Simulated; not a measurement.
Run report: InRh, band-structure calculation

The run: band-structure calculation of InRh (2 atoms in the cell). Method and program: DFT PBE, spin-orbit coupling, plane waves, PAW.

The structure derives from an entry of the Crystallography Open Database. Figures and captions count atoms from 1; the log counts them from 0 in places.

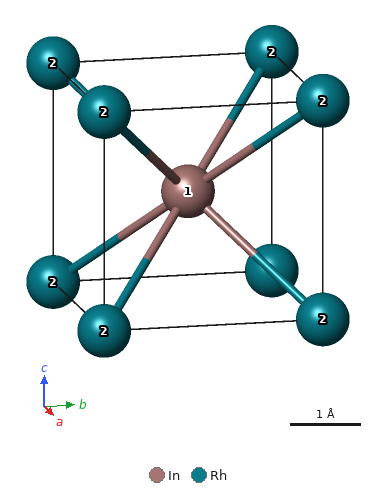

**Figure 1.** The structure (ball-and-stick view of the cell of the calculation, seen slightly off an axis; atoms are numbered from 1 in the order of the input).

Input
```yaml
crystal:
  lattice:
    - [3.2370333809, 0.0, 0.0]
    - [0.0, 3.2370333809, 0.0]
    - [0.0, 0.0, 3.2370333809]
  atoms:
    - { symbol: In, position: [0.5, 0.5, 0.5] }
    - { symbol: Rh, position: [0.0, 0.0, 0.0] }
basis:
  ecutwfc: 420
kpoints:
  mp_grid: { grid: [14, 14, 14] }
  band_path:
    path:
      - [[0.0, 0.0, 0.0], [0.0, 0.5, 0.0], [0.5, 0.5, 0.0], [0.0, 0.0, 0.0], [0.5, 0.5, 0.5], [0.0, 0.5, 0.0]]
      - [[0.5, 0.5, 0.5], [0.5, 0.5, 0.0]]
    npoints: 10
hamiltonian:
  xc: pbe
scf:
  occupations: { method: gaussian, width: 0.1 }
output:
  forces: true
  stress: true
  eigenvalues: true
  populations: true
  dos: { projected: true, de: 0.02 }
  bader: false
  write_density: true
  write_potential: true
  elf: true
  volumetric_format: npy
magnetization:
  noncollinear: true
  spin_orbit: true
```

Launch command:
```bash
dft run input.yaml --threads 1 --pin off --max-ram 2560MiB --backend cpu --events-out ev --progress --plain --runs-dir out
```

Output
```
Engine: dft, aarch64-unknown-linux-gnu
Pseudopotentials: kind: paw_fr
Pseudopotential: In, paw_fr, valence charge 13, recommended cutoff 420 eV (normal), In.paw#standard-fr
Pseudopotential: Rh, paw_fr, valence charge 17, recommended cutoff 420 eV (normal), Rh.paw#standard-fr
Functional definition: PBE
  parameter kappa = 0.804
  parameter beta = 0.06672455060314922
  exchange = pbe_x(kappa = kappa, mu = beta*pi^2/3)
  correlation = pbe_c(beta = beta)
non-collinear run that drives no moment, with spin-orbit: no starting moment large enough to seed its density (crystal.atoms[].spin), no starting occupations that ask for one, no magnetisation constraint and no magnetic field, so the semilocal B_xc is pinned to zero
Crystal: 2 atoms, lattice volume = 33.919 Å³
Basis set: ecut = 420 eV, 691 PW (Γ), exchange–correlation on 48×48×48 points (8 copies of the dense FFT grid, shifted against one another)
Bands: 38, of which v1, the nominal top of the filled ones, is band 30 counted from 1 (29 counted from 0)
Symmetry: 48 space group operations + 48 with time reversal
Magnetic group: BNS 221.93 (UNI 1595), of the structure as read, at distance tolerance 3.2e-5 Å
k-points: 120 of 2744
Projection manifold: j_resolved (fully-relativistic pseudo-atomic orbitals)
Non-local potential: In, projectors of the file, l = 0: 2, l = 1: 4, l = 2: 4, l = 3: 4
Non-local potential: Rh, projectors of the file, l = 0: 3, l = 1: 4, l = 2: 4, l = 3: 2
PAW form: soft (Blöchl's): semilocal exchange-correlation on the pseudo side does not see the compensation charge
PAW one-centre angular grid: In, 590 points (default); XC on 64 Gauss nodes
PAW one-centre angular grid: Rh, 590 points (default); XC on 96 Gauss nodes
Initial density: superposition of atomic densities (chi_scale 0.1, normalization cell, long waves kept (reshape's long-wave potential 0.00 eV rms))
Initial wavefunctions: pseudopotential atomic-orbital guess
Functional: x = pbe(κ = 0.804, μ = 0.2195149727645171), c = pbe(β = 0.06672455060314922)
SCF iter   1: F=—  HF=-12006.070292 eV  |F-HF|=—  |Δ(HF+E_count)|=         —  Δρ=1.05e-1  dr2=4.38e0  dr2_m=0.00e0 (ungated)  ethr=3.10e-3  |M|=0.00e0 ∫|m|=0.00e0 μB  |m|>n=0.0e0 m-floor=0.0e0 τ_xc=0.0e0  β_m=0.30  ⟨swp⟩=7.5  Hψ=11015  notcnv=0  defer=42
preconditioner: auto → none  [metal: Δε(μ)=0.037 eV  Ē_g=13.494 eV  σ=0.100 eV  W_gap=0.21  n_scr=6 (ndim 8)  ℏωp=29.9 eV  f_vac=0.000  D(μ)=1.03/eV (n_scr^D=6)  sad-step TF]
SCF iter   2: F=—  HF=-12005.378833 eV  |F-HF|=—  |Δ(HF+E_count)|=   6.91e-1  Δρ=4.52e-2  dr2=7.31e-1  dr2_m=0.00e0 (ungated)  ethr=3.10e-3  |M|=0.00e0 ∫|m|=0.00e0 μB  |m|>n=0.0e0 m-floor=0.0e0 τ_xc=0.0e0  β_m=0.40  ⟨swp⟩=2.0  Hψ=3566  notcnv=0  defer=280
SCF iter   3: F=—  HF=-12005.248965 eV  |F-HF|=—  |Δ(HF+E_count)|=   1.30e-1  Δρ=1.26e-2  dr2=2.10e-2  dr2_m=0.00e0 (ungated)  ethr=2.44e-3  |M|=0.00e0 ∫|m|=0.00e0 μB  |m|>n=0.0e0 m-floor=0.0e0 τ_xc=0.0e0  β_m=0.67  ⟨swp⟩=2.0  Hψ=3006  notcnv=0  defer=280
SCF iter   4: F=—  HF=-12005.261562 eV  |F-HF|=—  |Δ(HF+E_count)|=   1.26e-2  Δρ=3.98e-3  dr2=8.67e-3  dr2_m=0.00e0 (ungated)  ethr=6.99e-5  |M|=0.00e0 ∫|m|=0.00e0 μB  |m|>n=0.0e0 m-floor=0.0e0 τ_xc=0.0e0  β_m=0.56  ⟨swp⟩=2.7  Hψ=4399  notcnv=0  defer=282
SCF iter   5: F=—  HF=-12005.259533 eV  |F-HF|=—  |Δ(HF+E_count)|=   2.03e-3  Δρ=5.14e-4  dr2=1.15e-4  dr2_m=0.00e0 (ungated)  ethr=2.89e-5  |M|=0.00e0 ∫|m|=0.00e0 μB  |m|>n=0.0e0 m-floor=0.0e0 τ_xc=0.0e0  β_m=0.75  ⟨swp⟩=2.4  Hψ=3406  notcnv=0  defer=282
SCF iter   6: F=—  HF=-12005.259500 eV  |F-HF|=—  |Δ(HF+E_count)|=   3.35e-5  Δρ=7.92e-5  dr2=6.51e-7  dr2_m=0.00e0 (ungated)  ethr=3.82e-7  |M|=0.00e0 ∫|m|=0.00e0 μB  |m|>n=0.0e0 m-floor=0.0e0 τ_xc=0.0e0  β_m=0.77  ⟨swp⟩=2.3  Hψ=3107  notcnv=0  defer=282
SCF iter   7: F=—  HF=-12005.259500 eV  |F-HF|=—  |Δ(HF+E_count)|=   1.73e-7  Δρ=2.66e-5  dr2=2.52e-7  dr2_m=0.00e0 (ungated)  ethr=3.33e-10  |M|=0.00e0 ∫|m|=0.00e0 μB  |m|>n=0.0e0 m-floor=0.0e0 τ_xc=0.0e0  β_m=0.77  ⟨swp⟩=13.6  Hψ=16974  notcnv=0
SCF iter   8: F=-12005.259500 eV  HF=-12005.259500 eV  |F-HF|=1.08e-8  |Δ(HF+E_count)|=   4.67e-8  Δρ=6.40e-6  dr2=1.47e-8  dr2_m=0.00e0 (ungated)  ethr=3.33e-10  |M|=0.00e0 ∫|m|=0.00e0 μB  |m|>n=0.0e0 m-floor=0.0e0 τ_xc=0.0e0  ⟨swp⟩=7.7  Hψ=12353  notcnv=0
SCF 1 converged in 8 iterations: F = -12005.259500 eV  dr2 = 1.47e-8
  greatest PAW one-centre occupation: 1.000 electrons in one spin orbital (limit 2), on the Rh atom at site 1 (counted from 0), in its partial waves of l = 0
```

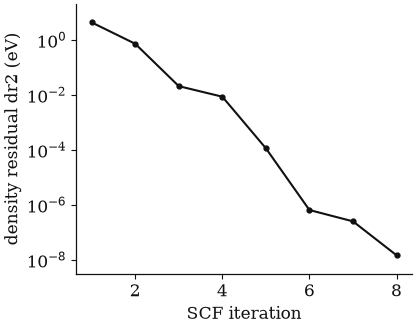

**Figure 2.** Convergence of the self-consistent field: density residual dr2 against the SCF iteration. The residual falls at every step.

```
NSCF: frozen V_eff on 62 k-points
SCF converged after 8 iterations
Magnetization: |M| = 0.0000 μB,  M = (+0.0000, +0.0000, +0.0000) μB
Absolute magnetization: 0.0000 μB (∫|m|)
  site 0: m = (+0.0000, +0.0000, +0.0000) μB, |m| = 0.0000 μB  (R = 1.16 Å)
  site 1: m = (+0.0000, +0.0000, +0.0000) μB, |m| = 0.0000 μB  (R = 1.16 Å)
Free energy (F): -12005.259500 eV
Harris-Foulkes:  -12005.259500 eV  (|F-HF|=1.08e-8)
Internal energy: -12005.252806 eV  (E = F + TS)
E sigma→0 (E₀):  -12005.256153 eV
Entropy (-TS):   -0.006695 eV (-3.347 meV/atom)
Fermi energy:    17.371527 eV
--- Per-component energies (eV) ---
  E_band       = -96.374578
  E_kinetic    = 821.392236
  E_local      = -2687.996241  (includes V_loc(G=0)·N_el)
  E_nonlocal   = 724.344406
  E_hartree    = 1002.165263
  E_xc         = -437.822272
  E_vxc        = -378.816280  (∫ρ·V_xc dr)
  E_paw        = -7748.641623  (= ΣΔE_a)
  E_vpaw       = -579.636131  (= ΣTr[D̂ρ^β])
  E_aug_tail   = 0.000891  (compensation charges beyond the density's cutoff)
  E_ewald      = -3678.695466
  E_smearing   = -0.006695  (= −TS)
  E_closure    = 0.000000  (closes the sum)
  Σ components = -12005.259500   (vs F -12005.259500, Δ=0.00e0)
--- Forces (eV/Å), atoms counted from 1 ---
  atom   1  In     0.00000000    -0.00000000     0.00000000
  atom   2  Rh    -0.00000000    -0.00000000     0.00000000
  max |Σ_I F_I| component: 1.63e-29 eV/Å
--- Stress (GPa, compression-positive) ---
       -0.010298       0.000000       0.000000
        0.000000      -0.010298       0.000000
        0.000000       0.000000      -0.010298
  P = ⅓ Tr σ = -0.0103 GPa (-0.103 kbar)
--- Band table (eV; the first three rows and the last of 120) ---
  k-point 0: bands = ["-60.7361", "-60.7361", "-31.3549", "-31.3549", "-27.4558", "-27.4558", "-27.4558", "-27.4558", "2.1731", "2.1731", "2.1731", "2.1731", "3.0354", "3.0354", "3.0354", "3.0354", "3.2606", "3.2606", "7.2275", "7.2275", "14.1210", "14.1210", "14.1210", "14.1210", "16.0946", "16.0946", "16.0946", "16.0946", "16.3450", "16.3450", "21.3617", "21.3617", "22.1247", "22.1247", "22.1247", "22.1247", "27.8220", "27.8220"]
  k-point 1: bands = ["-60.7359", "-60.7359", "-31.3555", "-31.3555", "-27.4578", "-27.4578", "-27.4556", "-27.4556", "2.1750", "2.1750", "2.1837", "2.1837", "3.0363", "3.0363", "3.0388", "3.0388", "3.2575", "3.2575", "7.3120", "7.3120", "14.1215", "14.1215", "14.1329", "14.1329", "16.0041", "16.0041", "16.0573", "16.0573", "16.2901", "16.2901", "21.1705", "21.1705", "21.9758", "21.9758", "22.3162", "22.3162", "28.0699", "28.0699"]
  k-point 2: bands = ["-60.7355", "-60.7355", "-31.3573", "-31.3573", "-27.4636", "-27.4636", "-27.4549", "-27.4549", "2.1801", "2.1801", "2.2114", "2.2114", "3.0385", "3.0385", "3.0498", "3.0498", "3.2493", "3.2493", "7.5649", "7.5649", "14.1230", "14.1230", "14.1440", "14.1440", "15.7718", "15.7718", "15.9001", "15.9001", "16.2087", "16.2087", "20.1618", "20.1618", "22.3760", "22.3760", "22.8531", "22.8531", "28.1910", "28.1910"]
  k-point 119: bands = ["-60.7270", "-60.7270", "-31.3915", "-31.3915", "-27.5074", "-27.5074", "-27.5074", "-27.5074", "2.2694", "2.2694", "2.2694", "2.2694", "2.9489", "2.9489", "3.3525", "3.3525", "3.3525", "3.3525", "12.7673", "12.7673", "12.8229", "12.8229", "12.8229", "12.8229", "16.8984", "16.8984", "16.8984", "16.8984", "17.5169", "17.5169", "21.3188", "21.3188", "21.6861", "21.6861", "21.6861", "21.6861", "22.6793", "22.6793"]
--- Löwdin populations: 2 sites ---
  site symbol       q [e]
     0     In     13.0240
     1     Rh     16.8992
  spilling = 0.002563 (of n_electrons = 30.000000)
```

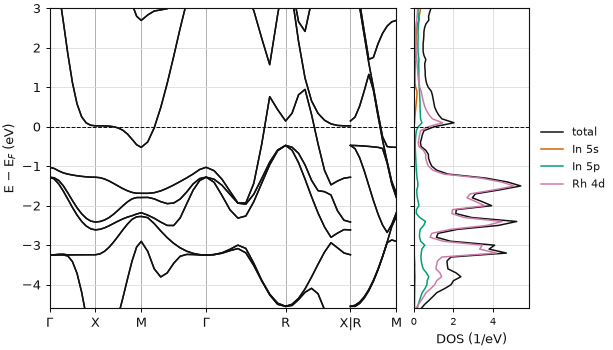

**Figure 3.** Band structure along Γ–X–M–Γ–R–X|R–M and density of states (projected on Löwdin-orthogonalised atomic shells), with energies from the Fermi level. Bands cross the Fermi level: a metal at this level of theory.

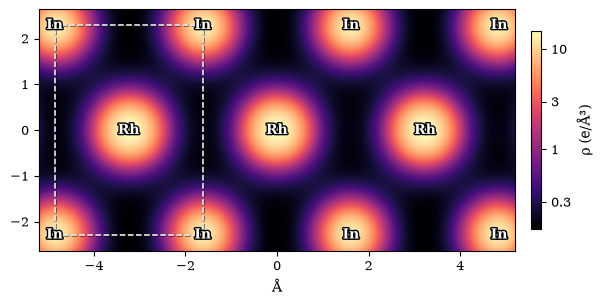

**Figure 4.** Valence electron density on the (011) plane of the conventional cell. Atoms in the plane: In and Rh. In–Rh (2.80 Å): ρ is about 0.28 e/Å³ halfway. Away from the nuclei the density in this plane falls to 0.16 e/Å³ at its lowest. Core electrons are frozen (PAW), so the fields are smoothed inside the atomic spheres.

Results in brief

| quantity | value |
| --- | --- |
| outcome | converged |
| space group (tolerance 0.01 Å) | Pm-3m (221) |
| electrons treated | 30 |
| free energy | −12005.2595 eV |
| Fermi energy | 17.372 eV |
| gap on the k-point mesh | none (metallic) |
| net moment of the cell | 0.00 μB |
| integrated absolute moment | 0.00 μB |
| pressure | −0.01 GPa |
| largest force (length of the vector) | under 0.001 eV/Å |
| hardware | 1 thread of Arm Neoverse V2, 128 GiB of memory available, shared host |
| wall time | 47 s |
| peak memory | 0.56 GiB |
